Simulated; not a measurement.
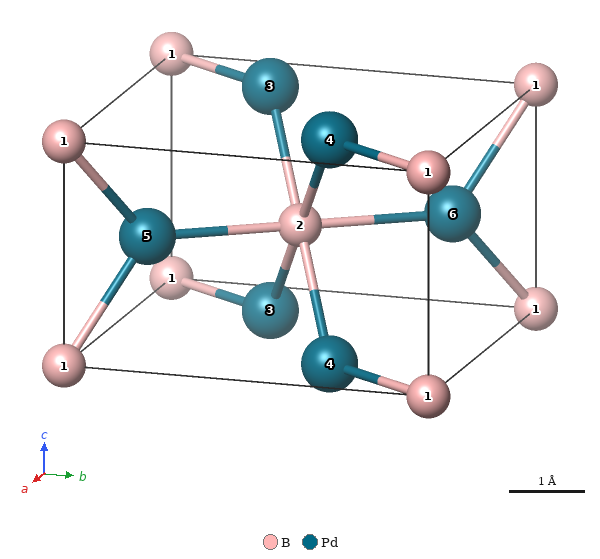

The structure (ball-and-stick view of the cell of the calculation, seen slightly off an axis; atoms are numbered from 1 in the order of the input). An atom can appear more than once, as a periodic image. Near neighbours in the periodic cell (some may lie outside the picture): B has 6 Pd at 2.10 to 2.12 Å; Pd has 3 B at 2.10 to 2.12 Å.

## Single-point calculation, with input and output: Pd₂B

- system: Pd₂B (Pnnm, 6 atoms in the cell)
- method: DFT r2SCAN, scalar-relativistic, plane waves, PAW, no spin polarisation

The structure derives from an entry of the Crystallography Open Database. Figures and captions count atoms from 1; the log counts them from 0 in places.

### Input
```yaml
crystal:
  lattice:
    - [4.6918, 0.0, 0.0]
    - [0.0, 5.1271, 0.0]
    - [0.0, 0.0, 3.1096]
  atoms:
    - { symbol: B, position: [0.0, 0.0, 0.0] }
    - { symbol: B, position: [0.5, 0.5, 0.5] }
    - { symbol: Pd, position: [0.25, 0.34489, 0.0] }
    - { symbol: Pd, position: [0.75, 0.65511, 0.0] }
    - { symbol: Pd, position: [0.75, 0.15511, 0.5] }
    - { symbol: Pd, position: [0.25, 0.84489, 0.5] }
basis:
  ecutwfc: 500
kpoints:
  mp_grid: { grid: [4, 4, 6] }
hamiltonian:
  xc: r2scan
scf:
  occupations: { method: gaussian, width: 0.1 }
output:
  forces: true
  stress: true
  eigenvalues: true
```

Run on 1 thread of Arm Neoverse V1, 24 GiB of memory available, shared host.

Launched with:
```bash
dft run input.yaml --threads 1 --pin off --max-ram 2560MiB --backend cpu --events-out ev --progress --plain --runs-dir out
```

### Log
```
Engine: dft, aarch64-unknown-linux-gnu
Pseudopotentials: kind: paw
Pseudopotential: B, paw, valence charge 3, recommended cutoff 500 eV (meta_gga), B.paw
Pseudopotential: Pd, paw, valence charge 18, recommended cutoff 500 eV (meta_gga), Pd.paw
Functional definition: r2SCAN
  parameter k0 = 0.174
  parameter k1 = 0.065
  parameter a1 = 4.9479
  exchange = r2scan_x(k0 = k0, k1 = k1, a1 = a1)
  correlation = r2scan_c
Crystal: 6 atoms, lattice volume = 74.802 Å³
Basis set: ecut = 500 eV, 1893 PW (Γ), exchange–correlation on 144×160×96 points (64 copies of the dense FFT grid, shifted against one another)
Bands: 47, of which v1, the nominal top of the filled ones, is band 39 counted from 1 (38 counted from 0)
Symmetry: 8 space group operations
Space group: Pnnm (ITA 58), of the structure as read, at distance tolerance 4.2e-5 Å
k-points: 36 of 96
Non-local potential: B, projectors of the file, l = 0: 2, l = 1: 2, l = 2: 1
Non-local potential: Pd, projectors of the file, l = 0: 2, l = 1: 2, l = 2: 2, l = 3: 1
PAW form: soft (Blöchl's): semilocal exchange-correlation on the pseudo side does not see the compensation charge
PAW frozen core: B, regenerated for the run's functional (the file was generated under x = pbe(κ = 0.804, μ = 0.2195149727645171), c = pbe(β = 0.06672455060314922))
PAW frozen core: Pd, regenerated for the run's functional (the file was generated under x = pbe(κ = 0.804, μ = 0.2195149727645171), c = pbe(β = 0.06672455060314922))
PAW one-centre angular grid: B, 302 points (default); XC on 160 Gauss nodes
PAW one-centre angular grid: Pd, 590 points (default); XC on 160 Gauss nodes
Initial density: superposition of atomic densities (neutral atoms: chi_scale 0, normalization atom), corrected by the library's trained network
Initial wavefunctions: pseudopotential atomic-orbital guess
Functional: x = r2scan, c = r2scan; τ floored in thin density (d = 2e-4 eV/Å³)
SCF iter   1: F=—  HF=-28257.690988 eV  |F-HF|=—  |Δ(HF+E_count)|=         —  Δρ=1.74e-2  dr2=1.76e-1  dr2_τ=1.75e-1  ethr=1.77e-3  ⟨swp⟩=5.6  Hψ=6235  notcnv=0  defer=15
preconditioner: auto → Resta (q_TF=auto, 2.747 Å⁻¹)  ε∞=11.5  [insulator: Δε(μ)=0.107 eV  Ē_g=9.002 eV  σ=0.100 eV  W_gap=0.51  n_scr=30 (ndim 8)  ℏωp=29.1 eV  f_vac=0.000  D(μ)=2.67/eV (n_scr^D=20)  ε∞_Penn≈11.5]
SCF iter   2: F=—  HF=-28257.737909 eV  |F-HF|=—  |Δ(HF+E_count)|=   4.69e-2  Δρ=8.03e-3  dr2=1.67e-2  dr2_τ=3.94e-3  ethr=2.26e-4  ⟨swp⟩=2.3  Hψ=2759  notcnv=0  defer=78
SCF iter   3: F=—  HF=-28257.739406 eV  |F-HF|=—  |Δ(HF+E_count)|=   1.50e-3  Δρ=3.30e-3  dr2=4.75e-3  dr2_τ=2.77e-4  ethr=2.14e-5  ⟨swp⟩=2.7  Hψ=2923  notcnv=0  defer=45
automatic band count: iteration 3 solves 46 bands in place of 47: the levels show a gap, and the empty bands left out lie too high to hold charge; the band table lists the bands solved (type scf.n_extra_bands for more)
SCF iter   4: F=—  HF=-28257.739415 eV  |F-HF|=—  |Δ(HF+E_count)|=   8.83e-6  Δρ=6.32e-4  dr2=4.62e-4  dr2_τ=7.37e-6  ethr=6.09e-6  ⟨swp⟩=2.5  Hψ=2355  notcnv=0  defer=45
SCF iter   5: F=—  HF=-28257.739528 eV  |F-HF|=—  |Δ(HF+E_count)|=   1.12e-4  Δρ=1.62e-4  dr2=1.45e-5  dr2_τ=2.17e-6  ethr=5.93e-7  ⟨swp⟩=2.0  Hψ=2439  notcnv=0  defer=45
SCF iter   6: F=—  HF=-28257.739531 eV  |F-HF|=—  |Δ(HF+E_count)|=   3.15e-6  Δρ=5.16e-5  dr2=2.14e-6  dr2_τ=8.95e-8  ethr=1.86e-8  ⟨swp⟩=2.0  Hψ=2435  notcnv=0  defer=45
SCF iter   7: F=-28257.739533 eV  HF=-28257.739533 eV  |F-HF|=1.31e-7  |Δ(HF+E_count)|=   2.13e-6  Δρ=1.20e-5  dr2=8.94e-8  dr2_τ=2.91e-9  ethr=1.28e-10  ⟨swp⟩=6.5  Hψ=7657  notcnv=0
SCF 1 converged in 7 iterations: F = -28257.739533 eV  dr2 = 8.94e-8
  greatest PAW one-centre occupation: 1.003 electrons in one spin orbital (limit 2), on the Pd atom at site 5 (counted from 0), in its partial waves of l = 0
```

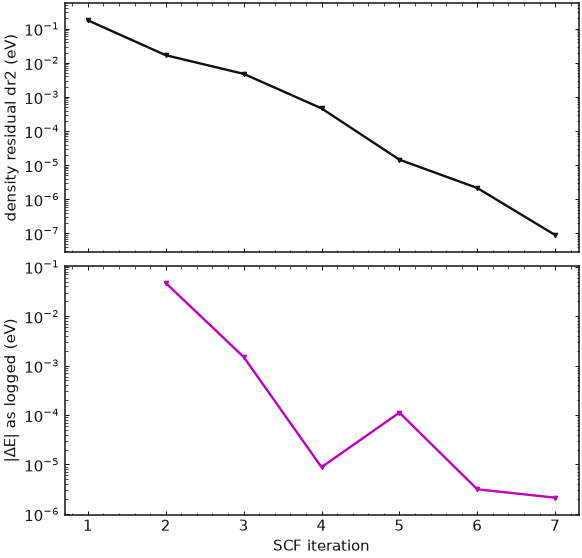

Convergence of the self-consistent field: density residual dr2 and size of the energy change against the SCF iteration. The residual falls at every step.

```
SCF converged after 7 iterations
Free energy (F): -28257.739533 eV
Harris-Foulkes:  -28257.739533 eV  (|F-HF|=1.31e-7)
Internal energy: -28257.726729 eV  (E = F + TS)
E sigma→0 (E₀):  -28257.733131 eV
Entropy (-TS):   -0.012804 eV (-2.134 meV/atom)
Fermi energy:    17.889095 eV
--- Per-component energies (eV) ---
  E_band       = -754.249498
  E_kinetic    = 2154.618164
  E_local      = -7916.001027  (includes V_loc(G=0)·N_el)
  E_nonlocal   = 891.765554
  E_hartree    = 3226.388482
  E_xc         = -704.954383
  E_vxc        = -1015.431051  (∫ρ·V_xc dr)
  E_paw        = -15247.539439  (= ΣΔE_a)
  E_vpaw       = -1395.228092  (= ΣTr[D̂ρ^β])
  E_aug_tail   = 0.000424  (compensation charges beyond the density's cutoff)
  E_vtau       = 73.239452  (kinetic-family band-sum trace: ∫τ·v_τ [+ j·A + Jᵃ·Aᵃ] dr)
  E_ewald      = -10660.159273
  E_core_change = -1.845230  (= ΣΔE_core)
  E_smearing   = -0.012804  (= −TS)
  E_closure    = -0.000000  (closes the sum)
  Σ components = -28257.739533   (vs F -28257.739533, Δ=0.00e0)
--- Forces (eV/Å), atoms counted from 1 ---
  atom   1  B     -0.00000000     0.00000000     0.00000000
  atom   2  B      0.00000000     0.00000000     0.00000000
  atom   3  Pd     0.14891946     0.02732349    -0.00000000
  atom   4  Pd    -0.14891946    -0.02732349     0.00000000
  atom   5  Pd     0.14891946    -0.02732349    -0.00000000
  atom   6  Pd    -0.14891946     0.02732349     0.00000000
  max |Σ_I F_I| component: 6.94e-18 eV/Å
--- Stress (GPa, compression-positive) ---
        2.774587       0.000000      -0.000000
        0.000000       2.849913       0.000000
       -0.000000       0.000000       3.731455
  P = ⅓ Tr σ = 3.1187 GPa (31.187 kbar)
--- Band table (eV; the first three rows and the last of 36) ---
  k-point 0: bands = ["-69.5583", "-69.5326", "-69.5325", "-69.5314", "-34.7571", "-34.6201", "-34.6116", "-34.5957", "-34.5100", "-34.4534", "-34.4498", "-34.4299", "-34.3109", "-34.1896", "-34.1748", "-34.1640", "6.6662", "9.4184", "10.8714", "11.3680", "11.5990", "12.2993", "12.5927", "12.9612", "13.4677", "13.9985", "14.1050", "14.1310", "14.1908", "14.3758", "14.3998", "14.4304", "14.5615", "15.6220", "16.0138", "16.0310", "16.1749", "16.2077", "17.7611", "18.8502", "19.5971", "20.8695", "20.9233", "22.1536", "24.9411", "25.7480"]
  k-point 1: bands = ["-69.5557", "-69.5333", "-69.5316", "-69.5305", "-34.7464", "-34.6203", "-34.6151", "-34.5941", "-34.5203", "-34.4687", "-34.4659", "-34.4512", "-34.3012", "-34.1962", "-34.1748", "-34.1655", "7.0319", "9.4079", "11.2526", "11.3940", "11.7453", "12.4109", "12.7751", "12.8576", "13.3637", "13.5612", "13.7113", "13.8598", "14.0315", "14.4911", "14.5545", "14.7655", "14.8321", "15.5351", "15.7812", "15.8724", "15.9816", "16.6997", "18.0663", "19.6712", "19.8592", "20.0545", "21.3034", "22.4131", "24.2337", "25.3534"]
  k-point 2: bands = ["-69.5491", "-69.5362", "-69.5296", "-69.5289", "-34.7181", "-34.6451", "-34.6042", "-34.5925", "-34.5367", "-34.4986", "-34.4975", "-34.4971", "-34.2761", "-34.2154", "-34.1744", "-34.1691", "7.9222", "9.2235", "11.1715", "12.1270", "12.2372", "12.3632", "12.5447", "13.0679", "13.0947", "13.2105", "13.5613", "13.5721", "13.7813", "14.3062", "15.0390", "15.1653", "15.3501", "15.6742", "15.8325", "15.8769", "16.0220", "17.1733", "18.4847", "18.5195", "20.2182", "21.7067", "21.7564", "21.9457", "21.9996", "26.0200"]
  k-point 35: bands = ["-69.5355", "-69.5355", "-69.5346", "-69.5346", "-34.7072", "-34.7072", "-34.5885", "-34.5885", "-34.5355", "-34.5355", "-34.5005", "-34.5005", "-34.2374", "-34.2374", "-34.1688", "-34.1688", "8.5070", "8.5070", "11.7429", "11.7429", "12.4129", "12.4129", "12.7367", "12.7367", "13.3210", "13.3210", "13.8181", "13.8181", "14.9759", "14.9759", "15.5843", "15.5843", "15.8201", "15.8201", "15.9225", "15.9225", "16.7013", "16.7013", "16.7982", "16.7982", "20.0061", "20.0061", "20.0749", "20.0749", "25.4417", "25.4417"]
```

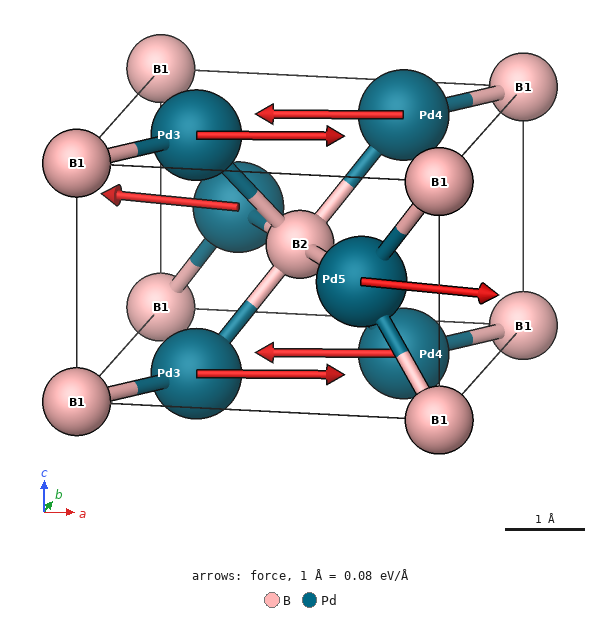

Forces on the atoms as red arrows (ball-and-stick view of the cell of the calculation, seen slightly off an axis; atoms are numbered from 1 in the order of the input). The largest act on all 4 Pd atoms (0.15 eV/Å). The geometry is not a stationary point of this energy.

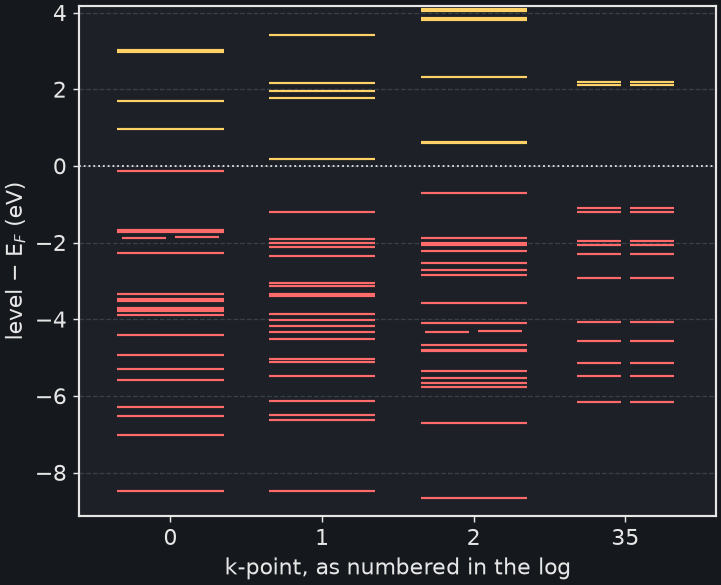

Kohn–Sham levels near the Fermi level (dotted) at the few k-points that the log prints; levels within 0.02 eV of each other stand side by side. The system is metallic on the full mesh.

### Summary

| quantity | value |
| --- | --- |
| outcome | converged |
| space group (tolerance 0.01 Å) | Pnnm (58) |
| electrons treated | 78 |
| free energy | −28257.7395 eV |
| Fermi energy | 17.889 eV |
| gap on the k-point mesh | none (metallic) |
| pressure | 3.12 GPa |
| largest force (length of the vector) | 0.151 eV/Å |
| wall time | 17 s |
| peak memory | 0.54 GiB |
